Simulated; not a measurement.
# Cs₂CdCl₄: ε₂ with and without spin–orbit coupling

Cs₂CdCl₄ in the tetragonal space group I4/mmm; a = 5.260 Å and c = 16.880 Å. Both runs use PBE on 6 × 6 × 6 k-points, from independent transitions between the bands; one adds spin–orbit coupling. The plot shows ε₂ for a field across the optic axis.

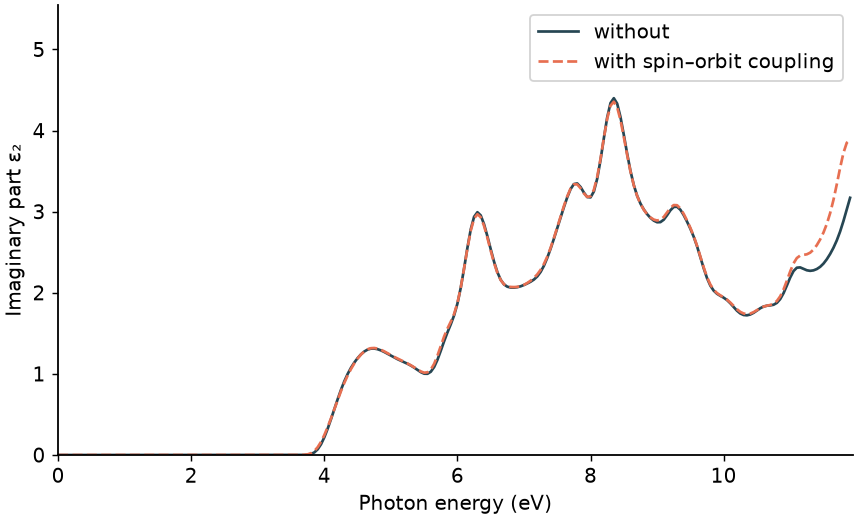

| run | smallest vertical gap (eV) | ε∞, field across the optic axis |
| --- | --- | --- |
| without | 3.97 | 3.19 |
| with spin–orbit coupling | 3.92 | 3.20 |

The coupling changes the smallest vertical gap by −0.05 eV. In the range drawn the two curves lie at most 19 % of the tallest peak apart. Small bumps can be left over from the k-mesh. The attraction between electron and hole is left out; it would move strength to lower energies. Local fields are left out. The smallest gap of all, 3.39 eV on the mesh, is indirect; the weak absorption that sets in there needs phonons and is missing here. PBE as a rule gives too small a gap.

Values given without a source come from calculations.

Wall times of the underlying runs (SCF and optical response, Cs2CdCl4, 7 atoms, k-mesh 6×6×6, cutoff 420 eV, dense mesh 6×6×6), all on 4 threads of Intel Xeon Platinum 8488C (Sapphire Rapids), shared host:

| level | wall time |
| --- | --- |
| PBE | 60 s |
| PBE, spin-orbit | 12 min |
